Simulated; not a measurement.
# Charge states of Sn_La in La₂O₃

Sn on a La site (Sn_La) in La₂O₃ (P3̄m1), in a supercell of 90 atoms. The total energies were computed with PBEsol. Formation energies are given with chemical potentials of the pure elements. For La that is the La-rich limit. Other conditions shift all charge states alike, by an amount that depends on the compounds of Sn too. Each straight piece belongs to one charge state, whose charge is the slope; dots mark the transition levels.

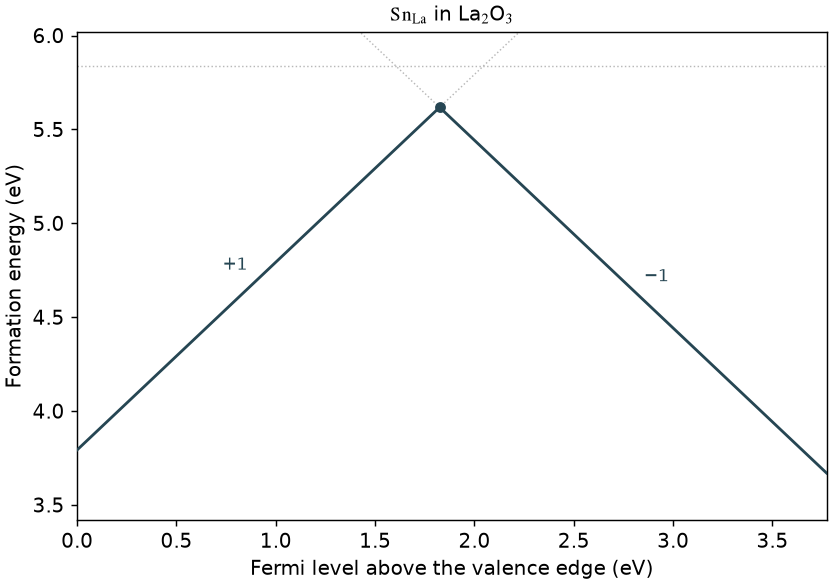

## Read from the plot

1. Which charge state is the lowest with the Fermi level 0.8 eV above the valence edge, and what does the defect cost there?
2. Where is the level ε(+1/−1)?

## Answers

1. +1, at 4.59 eV.
2. 1.82 eV above the valence edge, which is 1.95 eV below the conduction edge.

Charge states from +1 to −1 were run. The corrections for finite cell size reach 0.14 eV. The gap of 3.77 eV is that of PBEsol, which is as a rule too small; with a hybrid functional levels can move by an eV or more too. The chemical potential of Sn is that of the pure element; where a compound with the host's elements holds it more firmly, the true limit is lower, which raises all these energies alike and leaves the levels alone.

Wall times in the study that this comes from, which may hold more runs than are used here, all on 4 threads of Arm Neoverse V2, shared host:

| run | level | formula | atoms | charge | k-mesh | cutoff | runs | wall time |
| --- | --- | --- | --- | --- | --- | --- | --- | --- |
| relaxation of atoms | PBEsol | La35SnO54 | 90 | -1 | 1×1×1 | 420 eV | 1 | 5.2 min |
| relaxation of atoms | PBEsol, spin-polarised | La35SnO54 | 90 | 0 | 1×1×1 | 420 eV | 1 | 11 min |
| relaxation of atoms | PBEsol | La35SnO54 | 90 | +1 | 1×1×1 | 420 eV | 1 | 5.5 min |
| relaxation of atoms | PBEsol | La2O3 | 5 in the unit cell | 0 | 1×1×1 | 420 eV | 1 | 50 s |
| SCF and bands | PBEsol | La2O3 | 5 | 0 | 8×8×5 | 420 eV | 2 | 4.2 to 4.5 s each |
| SCF, from a saved state | PBEsol | La35SnO54 | 90 | -1 | 2×2×2 | 420 eV | 1 | 5.9 min |
| SCF, from a saved state | PBEsol, spin-polarised | La35SnO54 | 90 | 0 | 2×2×2 | 420 eV | 2 | 13 to 14 min each |
| SCF and fields at the nuclei, from a saved state | PBEsol, spin-polarised | La35SnO54 | 90 | 0 | 2×2×2 | 420 eV | 1 | 11 min |
| SCF, from a saved state | PBEsol | La35SnO54 | 90 | +1 | 2×2×2 | 420 eV | 1 | 5.8 min |
| SCF | PBEsol | La2O3 | 90 | 0 | 2×2×2 | 420 eV | 1 | 1.9 min |
| place-levels (post-processing) | PBEsol | La35SnO54 | 90 | 0 | – | – | 1 | 0.36 s |

Each time is that of one step. Some steps read the files of earlier runs, which need not all be listed here.
